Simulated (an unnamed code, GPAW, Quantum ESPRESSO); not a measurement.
# ZrO2: valence-band photoemission, part 8 of 8

Wanted: projected DOS of ZrO2, weighted into photoemission and X-ray emission spectra, at several levels of theory.

unnamed code, Quantum ESPRESSO 7.5 and GPAW 26.7.0; DFT, LDA, plane-wave PAW, default files, scalar-relativistic (the session's first sound run).

So far. Step 7 (Quantum ESPRESSO: bands): At this level the gap is 3.28 eV on the path. Step 7 (Quantum ESPRESSO: bands): On this path the gap is indirect, 3.28 eV, with the valence top at X and the conduction bottom at Γ. The least direct gap is 3.70 eV.

The database entry behind the starting cell differs from later determinations by our own check (about 0.5 % short), so it need not match the best structure at ambient conditions.

**9. GPAW with atomic orbitals**

This step: DFT, LDA, PAW datasets of GPAW, numerical atomic orbitals (LCAO), scalar-relativistic (GPAW 26.7.0).

An atomic-orbital basis pays off in large cells; this run shows what it costs in accuracy.

File run.py:

```python
import json
import numpy as np
from ase import Atoms
from ase.parallel import paropen
from gpaw import GPAW, PW, FermiDirac, Mixer, MixerDif, setup_paths

atoms = Atoms(['Zr', 'O', 'O'],
              cell=[[0.0, 2.535, 2.535], [2.535, 0.0, 2.535], [2.535, 2.535, 0.0]],
              scaled_positions=[[0.0, 0.0, 0.0], [0.75, 0.75, 0.75], [0.25, 0.25, 0.25]],
              pbc=(True, True, True))
params = dict(mode='lcao',
              xc='LDA',
              kpts={'size': (10, 10, 10), 'gamma': True},
              occupations=FermiDirac(0.02),
              nbands=-10,
              maxiter=200,
              txt='gs.txt',
              basis='dzp',
              h=0.2)
atoms.calc = calc = GPAW(**params)
atoms.get_potential_energy()
ef = calc.get_fermi_level()
nk, ns = len(calc.get_ibz_k_points()), calc.get_number_of_spins()
out = dict(free=atoms.get_potential_energy(force_consistent=True), ef=ef, nel=calc.get_number_of_electrons(), cell=atoms.cell[:], frac=atoms.get_scaled_positions(wrap=False),
           eig=[[calc.get_eigenvalues(k, s) for k in range(nk)] for s in range(ns)], forces=atoms.get_forces(apply_constraint=False))
dense = calc.fixed_density(kpts={'size': (14, 14, 14), 'gamma': True}, txt='dos.txt')
out['eig_dense'] = [[dense.get_eigenvalues(k, s) for k in range(len(dense.get_ibz_k_points()))] for s in range(ns)]
dos = dense.dos(shift_fermi_level=False)
e = ef + np.arange(-30, 12, 0.05)
out['e'], out['dos'] = e - ef, dos.raw_dos(e, width=0.1)
kpts = [[0.0, 0.0, 0.0], [0.033333, 0.0, 0.033333], [0.066667, 0.0, 0.066667], [0.1, 0.0, 0.1], ..., [0.5, 0.0, 0.5]]  # list cut here
bands = calc.fixed_density(kpts=kpts, symmetry='off', txt='bands.txt')
out['band_e'] = [[bands.get_eigenvalues(k, s) for k in range(len(kpts))] for s in range(ns)]
with paropen('out.json', 'w') as f:
    json.dump(out, f, default=lambda a: a.tolist())
```

The run is started by

```sh
$ OMP_NUM_THREADS=1 mpirun -n 2 gpaw python run.py > run.log
```

Numbers of over 12 decimals in the logs are rounded to 6 here.

The log of the run:

```text
__  _  _
 | _ |_)|_||  |
 |__||  | ||/\| - 26.7.0

units:  Angstrom and eV
cores:  2
OpenMP: True

Versions:

Paths:

Git-hashes:

OMP_NUM_THREADS: 1

Environment variables:
  GPAW_CPUPY:          False
  GPAW_DEBUG:          False
  GPAW_MPI_BACKEND:    cgpaw
  GPAW_MPI_OPTIONS:    None
  GPAW_NO_C_EXTENSION: False
  GPAW_NO_GPU_MPI:     False
  GPAW_TRACE:          False
  GPAW_USE_GPUS:       False

Input parameters:
  mode=LCAO(),
  basis={'default': 'dzp'},
  h=0.2,
  kpts=MonkhorstPack(size=(10, 10, 10), gamma=True),
  maxiter=200,
  nbands=-10,
  occupations=Occupations(name='fermi-dirac', width=0.02, fixmagmom=False),
  xc=XC(name='LDA')

                   O

           O

       Zr

Atoms  # Å, Bohr magnetons
|   | symbol |        x |        y |        z |    initial magnetic moments |
|---|--------|----------|----------|----------|-----------------------------|
| 0 |     Zr | 0.000000 | 0.000000 | 0.000000 | ( 0.0000,  0.0000,  0.0000) |
| 1 |      O | 3.802500 | 3.802500 | 3.802500 | ( 0.0000,  0.0000,  0.0000) |
| 2 |      O | 1.267500 | 1.267500 | 1.267500 | ( 0.0000,  0.0000,  0.0000) |

Unit cell  # Å
| periodic |        x |        y |        z |  lengths |    angles |
|----------|----------|----------|----------|----------|-----------|
|      yes | 0.000000 | 2.535000 | 2.535000 | 3.585031 | 60.000000 |
|      yes | 2.535000 | 0.000000 | 2.535000 | 3.585031 | 60.000000 |
|      yes | 2.535000 | 2.535000 | 0.000000 | 3.585031 | 60.000000 |

Number of symmetries: 48
Symmetry operations  # r_c * U_cc + t_c -> r_c
|    | kind |            matrix            |
|----|------|------------------------------|
|  0 |  σ   |  1, 0, 0,  1, 0,-1,  1,-1, 0 |
|  1 |  C2  |  1, 0, 0,  1,-1, 0,  1, 0,-1 |
|  2 |  E   |  1, 0, 0,  0, 1, 0,  0, 0, 1 |
|  3 |  σ   |  1, 0, 0,  0, 0, 1,  0, 1, 0 |
|  4 |  C4  |  1, 0,-1,  1, 0, 0,  1,-1, 0 |
|  5 |  S6  |  1, 0,-1,  1,-1, 0,  1, 0, 0 |
|  6 |  σ   |  1, 0,-1,  0, 1,-1,  0, 0,-1 |
|  7 |  C3  |  1, 0,-1,  0, 0,-1,  0, 1,-1 |
|  8 |  S6  |  1,-1, 0,  1, 0, 0,  1, 0,-1 |
|  9 |  C4  |  1,-1, 0,  1, 0,-1,  1, 0, 0 |
| 10 |  C3  |  1,-1, 0,  0,-1, 1,  0,-1, 0 |
| 11 |  σ   |  1,-1, 0,  0,-1, 0,  0,-1, 1 |
| 12 |  σ   |  0, 1, 0,  1, 0, 0,  0, 0, 1 |
| 13 |  C4  |  0, 1, 0,  0, 1,-1, -1, 1, 0 |
| 14 |  C3  |  0, 1, 0,  0, 0, 1,  1, 0, 0 |
| 15 |  S6  |  0, 1, 0, -1, 1, 0,  0, 1,-1 |
| 16 |  C2  |  0, 1,-1,  1, 0,-1,  0, 0,-1 |
| 17 |  σ   |  0, 1,-1,  0, 1, 0, -1, 1, 0 |
| 18 |  S4  |  0, 1,-1,  0, 0,-1,  1, 0,-1 |
| 19 |  C4  |  0, 1,-1, -1, 1, 0,  0, 1, 0 |
| 20 |  C3  |  0, 0, 1,  1, 0, 0,  0, 1, 0 |
| 21 |  σ   |  0, 0, 1,  0, 1, 0,  1, 0, 0 |
| 22 |  S6  |  0, 0, 1,  0,-1, 1, -1, 0, 1 |
| 23 |  C4  |  0, 0, 1, -1, 0, 1,  0,-1, 1 |
| 24 |  S4  |  0, 0,-1,  1, 0,-1,  0, 1,-1 |
| 25 |  C3  |  0, 0,-1,  0, 1,-1,  1, 0,-1 |
| 26 |  C2  |  0, 0,-1,  0,-1, 0, -1, 0, 0 |
| 27 |  S6  |  0, 0,-1, -1, 0, 0,  0,-1, 0 |
| 28 |  S4  |  0,-1, 1,  1,-1, 0,  0,-1, 0 |
| 29 |  C4  |  0,-1, 1,  0, 0, 1, -1, 0, 1 |
| 30 |  C2  |  0,-1, 1,  0,-1, 0,  1,-1, 0 |
| 31 |  σ   |  0,-1, 1, -1, 0, 1,  0, 0, 1 |
| 32 |  C3  |  0,-1, 0,  1,-1, 0,  0,-1, 1 |
| 33 |  S6  |  0,-1, 0,  0, 0,-1, -1, 0, 0 |
| 34 |  S4  |  0,-1, 0,  0,-1, 1,  1,-1, 0 |
| 35 |  C2  |  0,-1, 0, -1, 0, 0,  0, 0,-1 |
| 36 |  C2  | -1, 1, 0,  0, 1, 0,  0, 1,-1 |
| 37 |  S6  | -1, 1, 0,  0, 1,-1,  0, 1, 0 |
| 38 |  S4  | -1, 1, 0, -1, 0, 1, -1, 0, 0 |
| 39 |  C3  | -1, 1, 0, -1, 0, 0, -1, 0, 1 |
| 40 |  S6  | -1, 0, 1,  0, 0, 1,  0,-1, 1 |
| 41 |  C2  | -1, 0, 1,  0,-1, 1,  0, 0, 1 |
| 42 |  C3  | -1, 0, 1, -1, 1, 0, -1, 0, 0 |
| 43 |  S4  | -1, 0, 1, -1, 0, 0, -1, 1, 0 |
| 44 |  C2  | -1, 0, 0,  0, 0,-1,  0,-1, 0 |
| 45 |  i   | -1, 0, 0,  0,-1, 0,  0, 0,-1 |
| 46 |  σ   | -1, 0, 0, -1, 1, 0, -1, 0, 1 |
| 47 |  C2  | -1, 0, 0, -1, 0, 1, -1, 1, 0 |

BZ-sampling:
  Number of BZ points: 1000
  Number of IBZ points: 47

  Monkhorst-Pack size: [10, 10, 10]
  Monkhorst-Pack shift: [0.05, 0.05, 0.05]

K-points  # in reciprocal-cell coordinates
|     |                                coordinates |     weight |
|-----|--------------------------------------------|------------|
|   0 | (  0.00000000,   0.00000000,   0.00000000) | 0.00100000 |
|   1 | (  0.10000000,   0.10000000,   0.00000000) | 0.00600000 |
|   2 | (  0.10000000,   0.10000000,   0.10000000) | 0.00800000 |
|   3 | (  0.20000000,   0.10000000,   0.10000000) | 0.01200000 |
|   4 | (  0.20000000,   0.20000000,   0.00000000) | 0.00600000 |
|   5 | (  0.20000000,   0.20000000,   0.10000000) | 0.02400000 |
|   6 | (  0.20000000,   0.20000000,   0.20000000) | 0.00800000 |
|   7 | (  0.30000000,   0.20000000,   0.10000000) | 0.02400000 |
|   8 | (  0.30000000,   0.20000000,   0.20000000) | 0.02400000 |
|   9 | (  0.30000000,   0.30000000,   0.00000000) | 0.00600000 |
| ... |                                            |            |
|  46 | (  0.50000000,   0.50000000,   0.50000000) | 0.00400000 |

basis functions: 55
Spin-components: 1 (collinear spins)
Bands:           22
Projectors:      16
Spin-degeneracy: 2
Datatype:        <class 'complex'>

  Storage: CPU
  Wave functions: 909_920 bytes (454_960 per core)

Parallelization:
  kpt:    2
  domain: 1
  band:   1

Density:
  Valence electrons: 24.0
  Components: 1
  Grid points: [16 16 16]
  Charge: 0.0  # |e|

Potential:
  Grid points: [16 16 16]

species:
  Zr:
    name:    Zirconium
    Z:       40.0
    valence: 12
    core:    28
    charge:  0.0  # [|e|]
    file:    Zr.LDA.gz
    compensation charges:
      type: gauss
      rc: 0.40  # [Å]
      lmax: 2
    cutoffs:
      filter: 2.39  # [Å]
      core: 1.59  # [Å]
    projectors
    | kind |    occ | energy [eV] | rcut [Å] |
    |------|--------|-------------|----------|
    |   4s |  2.000 |     -54.491 |    1.323 |
    |   5s |  2.000 |      -4.587 |    1.323 |
    |   4p |  6.000 |     -32.510 |    1.334 |
    |   5p |  0.000 |      -1.548 |    1.334 |
    |   4d |  2.000 |      -3.736 |    1.244 |
    |    d |        |      23.475 |    1.244 |

    LCAO basis set for Zr:
      Name: dzp
      File: Zr.dzp.basis.gz
      Number of radial functions: 11
      Number of spherical harmonics: 29
        l=0, rc=3.8594 Bohr: 4s-sz confined orbital
        l=0, rc=10.2031 Bohr: 5s-sz confined orbital
        l=1, rc=4.4531 Bohr: 4p-sz confined orbital
        l=1, rc=13.3594 Bohr: 5p-sz confined orbital
        l=2, rc=7.9062 Bohr: 4d-sz confined orbital
        l=0, rc=2.2969 Bohr: 4s-dz split-valence wave
        l=0, rc=6.2344 Bohr: 5s-dz split-valence wave
        l=1, rc=2.7344 Bohr: 4p-dz split-valence wave
[...]
| 40 |  S6  | -1, 0, 1,  0, 0, 1,  0,-1, 1 |
| 41 |  C2  | -1, 0, 1,  0,-1, 1,  0, 0, 1 |
| 42 |  C3  | -1, 0, 1, -1, 1, 0, -1, 0, 0 |
| 43 |  S4  | -1, 0, 1, -1, 0, 0, -1, 1, 0 |
| 44 |  C2  | -1, 0, 0,  0, 0,-1,  0,-1, 0 |
| 45 |  i   | -1, 0, 0,  0,-1, 0,  0, 0,-1 |
| 46 |  σ   | -1, 0, 0, -1, 1, 0, -1, 0, 1 |
| 47 |  C2  | -1, 0, 0, -1, 0, 1, -1, 1, 0 |

BZ-sampling:
  Number of BZ points: 1000
  Number of IBZ points: 47

  Monkhorst-Pack size: [10, 10, 10]
  Monkhorst-Pack shift: [0.05, 0.05, 0.05]

K-points  # in reciprocal-cell coordinates
|     |                                coordinates |     weight |
|-----|--------------------------------------------|------------|
|   0 | (  0.00000000,   0.00000000,   0.00000000) | 0.00100000 |
|   1 | (  0.10000000,   0.10000000,   0.00000000) | 0.00600000 |
|   2 | (  0.10000000,   0.10000000,   0.10000000) | 0.00800000 |
|   3 | (  0.20000000,   0.10000000,   0.10000000) | 0.01200000 |
|   4 | (  0.20000000,   0.20000000,   0.00000000) | 0.00600000 |
|   5 | (  0.20000000,   0.20000000,   0.10000000) | 0.02400000 |
|   6 | (  0.20000000,   0.20000000,   0.20000000) | 0.00800000 |
|   7 | (  0.30000000,   0.20000000,   0.10000000) | 0.02400000 |
|   8 | (  0.30000000,   0.20000000,   0.20000000) | 0.02400000 |
|   9 | (  0.30000000,   0.30000000,   0.00000000) | 0.00600000 |
| ... |                                            |            |
|  46 | (  0.50000000,   0.50000000,   0.50000000) | 0.00400000 |

basis functions: 55
Spin-components: 1 (collinear spins)
Bands:           22
Projectors:      16
Spin-degeneracy: 2
Datatype:        <class 'complex'>

  Storage: CPU
  Wave functions: 909_920 bytes (454_960 per core)

Parallelization:
  kpt:    2
  domain: 1
  band:   1

Density:
  Valence electrons: 24.0
  Components: 1
  Grid points: [16 16 16]
  Charge: 0.0  # |e|

Potential:
  Grid points: [16 16 16]

species:
  Zr:
    name:    Zirconium
    Z:       40.0
    valence: 12
    core:    28
    charge:  0.0  # [|e|]
    file:    Zr.LDA.gz
    compensation charges:
      type: gauss
      rc: 0.40  # [Å]
      lmax: 2
    cutoffs:
      filter: 2.39  # [Å]
      core: 1.59  # [Å]
    projectors
    | kind |    occ | energy [eV] | rcut [Å] |
    |------|--------|-------------|----------|
    |   4s |  2.000 |     -54.491 |    1.323 |
    |   5s |  2.000 |      -4.587 |    1.323 |
    |   4p |  6.000 |     -32.510 |    1.334 |
    |   5p |  0.000 |      -1.548 |    1.334 |
    |   4d |  2.000 |      -3.736 |    1.244 |
    |    d |        |      23.475 |    1.244 |

    LCAO basis set for Zr:
      Name: dzp
      File: Zr.dzp.basis.gz
      Number of radial functions: 11
      Number of spherical harmonics: 29
        l=0, rc=3.8594 Bohr: 4s-sz confined orbital
        l=0, rc=10.2031 Bohr: 5s-sz confined orbital
        l=1, rc=4.4531 Bohr: 4p-sz confined orbital
        l=1, rc=13.3594 Bohr: 5p-sz confined orbital
        l=2, rc=7.9062 Bohr: 4d-sz confined orbital
        l=0, rc=2.2969 Bohr: 4s-dz split-valence wave
        l=0, rc=6.2344 Bohr: 5s-dz split-valence wave
        l=1, rc=2.7344 Bohr: 4p-dz split-valence wave
        l=1, rc=8.3594 Bohr: 5p-dz split-valence wave
        l=2, rc=4.6250 Bohr: 4d-dz split-valence wave
        l=1, rc=10.2031 Bohr: p-type Gaussian polarization
      Number of RI-basis functions 0

  O:
    name:    Oxygen
    Z:       8.0
    valence: 6
    core:    2
    charge:  0.0  # [|e|]
    file:    O.LDA.gz
    compensation charges:
      type: gauss
      rc: 0.21  # [Å]
      lmax: 2
    cutoffs:
      filter: 1.17  # [Å]
      core: 0.83  # [Å]
    projectors
    | kind |    occ | energy [eV] | rcut [Å] |
    |------|--------|-------------|----------|
    |   2s |  2.000 |     -23.752 |    0.688 |
    |   2p |  4.000 |      -9.195 |    0.598 |
    |    s |        |       3.459 |    0.688 |
    |    p |        |      18.016 |    0.598 |
    |    d |        |       0.000 |    0.619 |

    LCAO basis set for O:
      Name: dzp
      File: O.dzp.basis.gz
      Number of radial functions: 5
      Number of spherical harmonics: 13
        l=0, rc=4.3438 Bohr: 2s-sz confined orbital
        l=1, rc=5.3906 Bohr: 2p-sz confined orbital
        l=0, rc=2.2969 Bohr: 2s-dz split-valence wave
        l=1, rc=2.8906 Bohr: 2p-dz split-valence wave
        l=2, rc=5.3906 Bohr: d-type Gaussian polarization
      Number of RI-basis functions 0

Reference energy: -101842.378832  # eV

eigensolver:
  <gpaw.new.lcao.eigensolver.LCAOEigensolver object at 0x4a8b05328710>
density mixing:
  MSR1-Mixer
  Pratt-step length: 0.05
  Maximum mixing coefficient: 0.75
  Old densities: 10
  SVD Regularization: 0.005
  Good broyden scale: 1.0
  Trust region scale: 1.0
  Backstep threshold: 4.0
  History deletion threshold: 6.0
  Fourier metric: weight=20.0, sigma=0.015

occupation numbers:
  Fermi-Dirac:
    width: 0.0200  # eV

FastPoissonSolver using
    Stencil: 12*3+1=37 point O(h^6) finite-difference Laplacian
    FFT axes: [np.int64(0), np.int64(1), np.int64(2)]
    FST axes: []

xc functional:
  name: None
interpolation: tri-quintic # 5. degree polynomial

convergence criteria:
- Maximum [total energy] change in last 3 cyles: 0.0005 eV / valence electron
- Maximum integral of absolute [dens]ity change: 0.0001 electrons / valence electron
- Maximum integral of absolute [eigenst]ate change: 4e-08 eV^2 / valence electron
maximum number of iterations: 200

SCF iterations
|iter     |      energy | eigst |  dens |
|---------|-------------|-------|-------|
|iter:   1|  -30.994822 |      c|       |
|iter:   2|  -30.401293 |      c| -0.94 |
|iter:   3|  -28.885461 |      c| -0.99 |
|iter:   4|  -28.858765 |      c| -1.55 |
|iter:   5|  -28.852319 |      c| -1.81 |
|iter:   6|  -28.851753c|      c| -2.84 |
|iter:   7|  -28.851730c|      c| -3.31 |
|iter:   8|  -28.851730c|      c| -4.34c|

Converged in 8 steps
Energy contributions relative to reference atoms: (reference = -101842.378832)

Energy contributions:
  Kinetic:          25.862265
  Coulomb:         -28.661186
  Zero:              1.065274
  External:          0.000000
  Xc:              -27.118083
  Entropy:          -0.000000
  Spinorbit:         0.000000
  ----------------------------
  Free energy:     -28.851730
  Extrapolated:    -28.851730

dipole moment: (-18.545043, -18.545043, -18.545043)  # |e|*Ang

Fermi level: 8.981
Eigenvalues  # (at kpt = [0.000, 0.000, 0.000])
| band index |      eig [eV] | occ [0-2] |
|------------|---------------|-----------|
|          0 |       -39.957 |     2.000 |
|        ... |               |           |
|          4 |       -10.072 |     2.000 |
|          5 |        -7.320 |     2.000 |
|          6 |         2.597 |     2.000 |
|          7 |         2.597 |     2.000 |
|          8 |         2.620 |     2.000 |
|          9 |         7.497 |     2.000 |
|         10 |         7.497 |     2.000 |
|         11 |         7.541 |     2.000 |
|         12 |        11.177 |     0.000 |
|         13 |        11.177 |     0.000 |
|         14 |        14.480 |     0.000 |
|         15 |        17.495 |     0.000 |
|         16 |        17.495 |     0.000 |
|         17 |        17.527 |     0.000 |
|         18 |        22.292 |     0.000 |
|         19 |        22.292 |     0.000 |
|        ... |               |           |
|         21 |        31.412 |     0.000 |

Gap: 3.108 eV
Transition (v -> c):
  (s=0, k=41, n=11, [0.50, 0.50, 0.00]) -> (s=0, k=0, n=12, [0.00, 0.00, 0.00])
Direct/indirect transitions are different
Direct gap: 3.579 eV
Transition at: (s=0, k=41, n=11, [0.50, 0.50, 0.00])

Forces  # eV/Ang
|       x |        y |        z |
|---------|----------|----------|
| 0.00000 | -0.00000 | -0.00000 |  # Zr   0
| 0.00000 | -0.00000 | -0.00000 |  # O    1
| 0.00000 |  0.00000 |  0.00000 |  # O    2

```

Numbers from this step:

```yaml
free_energy: -28.85 eV
fermi_energy: 8.981 eV
gap_on_the_path: 3.108 eV
least_direct_gap_on_the_path: 3.579 eV
gap_from_the_dos_mesh: 3.108 eV
```

Electronic bands along the path, in eV, zero at the valence-band maximum; v1 is the highest filled band, c1 the lowest empty one:

```
    point     v4     v3     v2     v1    c1    c2    c3
        Γ  -5.45  -0.57  -0.57  -0.53  3.11  3.11  6.41
        X  -3.27  -1.63  -1.61   0.00  3.58  4.56  5.81
        U  -3.23  -2.35  -1.29  -0.34  3.87  4.58  6.15
jump to K  -3.23  -2.35  -1.29  -0.34  3.87  4.58  6.15
        Γ  -5.45  -0.57  -0.57  -0.53  3.11  3.11  6.41
        L  -2.62  -2.59  -1.71  -1.71  3.79  3.79  6.06
        W  -2.49  -2.49  -1.49  -0.19  4.32  4.39  6.28
        X  -3.27  -1.63  -1.61   0.00  3.58  4.56  5.81
```

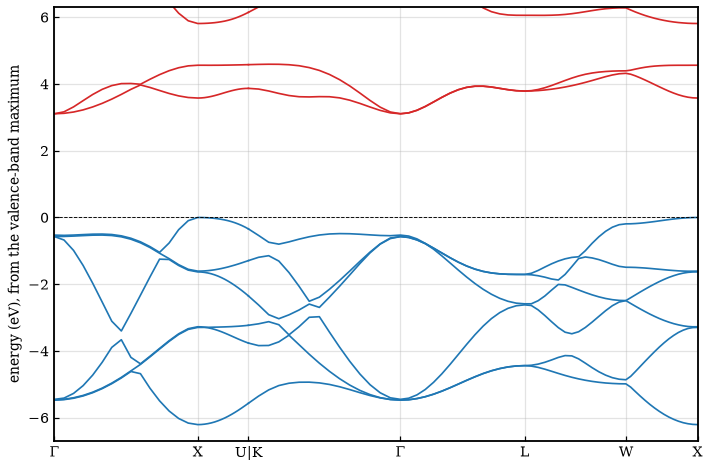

Electronic bands along the path; lines of filled and empty bands in two colours.

The DOS has structure finer than the step of the table below, so its rows give means over 1 eV, whole bins alone (the curve runs from -19.2 to 7.96 eV). Peaks (eV: height): -16.5: 3.63, -16.1: 5.07, -4.8: 4.18, -4.2: 2.79, -1.2: 4.53, 3.9: 5.14, 6.2: 3.20.

The DOS by E, zero at the valence-band maximum; means over each step:

```
E (eV)  DOS (states/eV/cell)
   -18                 0.121
   -17                  1.51
   -16                  2.36
   -15                0.0140
   -14                     0
   -13                     0
   -12                     0
   -11                     0
   -10                     0
    -9                     0
    -8                     0
    -7                     0
    -6                 0.240
    -5                  2.30
    -4                  2.29
    -3                  1.71
    -2                  2.15
    -1                  2.95
     0                 0.350
     1                     0
     2                     0
     3                 0.120
     4                  3.60
     5                 0.275
     6                  1.29
     7                  2.14
```

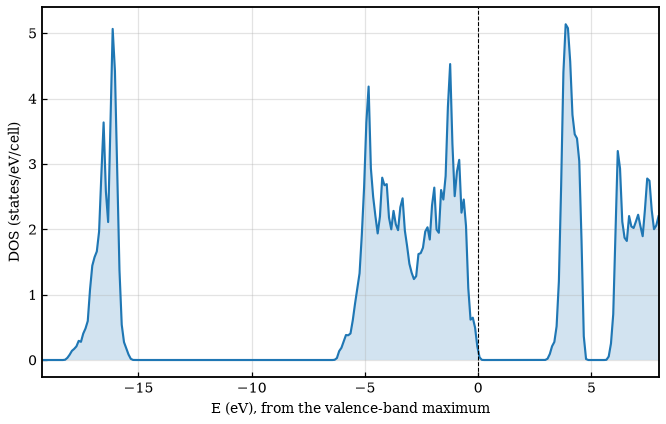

DOS against E.

**10. One cell, several programs**

Same cell, functional and SCF mesh; potentials, basis and cutoffs are each program's own. Levels count from each run's own zero. The LCAO run uses a double-zeta polarised basis, which isn't converged: its levels can miss those of plane waves by tenths of an eV or more, filled ones included.

```
            quantity  unnamed   QE  GPAW  GPAW LCAO
gap on the path (eV)    3.28  3.28  3.24       3.11
```

**11. What came out**

| Item | Value |
| --- | --- |
| least gap on the mesh and the path | 3.28 eV |
| strongest listed peak within 13 eV of the zero, at 1486.7 eV | 4.8 eV binding, mostly Zr 4d |
| strongest listed peak within 13 eV of the zero, at 21.2 eV | 4.8 eV binding, mostly O 2p |
| Zr 4d centre of the filled part | -6.27 eV (2.2 states an atom) |
| LDA (3.8 s on 2 threads) | gap 3.28 eV, highest Al Kα peak within 13 eV at 4.8 eV (Zr 4d) |
| PBEsol (3.8 s on 2 threads) | gap 3.32 eV, highest Al Kα peak within 13 eV at 4.7 eV (Zr 4d) |
| qe | gap 3.28 eV, highest Al Kα peak within 13 eV at 4.6 eV (Zr 4d) |

**Reading.** ZrO2 is an insulator or semiconductor at the base level (gap 3.28 eV), and its valence spectrum changes with photon energy as the shells' cross sections do. At 21.2 eV the valence spectrum has its highest listed peaks within 10.8 eV at 1.2 eV (O 2p), 3.4 eV (O 2p), 4.1 eV (O 2p) and 4.8 eV (O 2p). At 1486.7 eV the valence spectrum has its highest listed peaks within 13 eV at 1.2 eV (mixed, O 2p leading), 3.4 eV (Zr 4d), 4.1 eV (Zr 4d) and 4.8 eV (Zr 4d), and the deeper Zr 4p line at 25.9 eV is higher still (without the spin–orbit splitting that a measurement shows). The shell named is the one with most of the intensity, cross sections included, not always the one with most states there. With PBEsol, the gap on the path moves from 3.28 to 3.32 eV. The plane-wave programs agree on the gap on the path to 0.04 eV. At 21.2 eV the area is led by O 2p (73 %), at 9251.7 eV by Zr 4p (86 %), a shell that the model's window at 21.2 eV leaves out. Kohn–Sham levels aren't quasiparticle energies, so peak positions are approximate. Each run has its own recipe for the spectra (widths, photon energies, in some runs the light), so peak heights and places can differ between runs for that reason too. Semilocal Kohn–Sham gaps are too small as a rule.

[Logs are printed without paths, hosts, clocks, repeated set-up lines and the standing remarks that a program may print on its own settings, such as how far it seeks lower states.]

[Hosts, paths, dates, database ids (printed as entryN), source tags and the programs' standing remarks are cut or masked in the printed files.]

[Maps of the electrostatic potential energy from the unnamed code leave out the sawtooth potential of an applied field or a dipole correction, so their vacuum need not be flat; work functions include it.]

[Peak lists hold at most the 14 tallest peaks of each spectrum; further lines can be left out.]
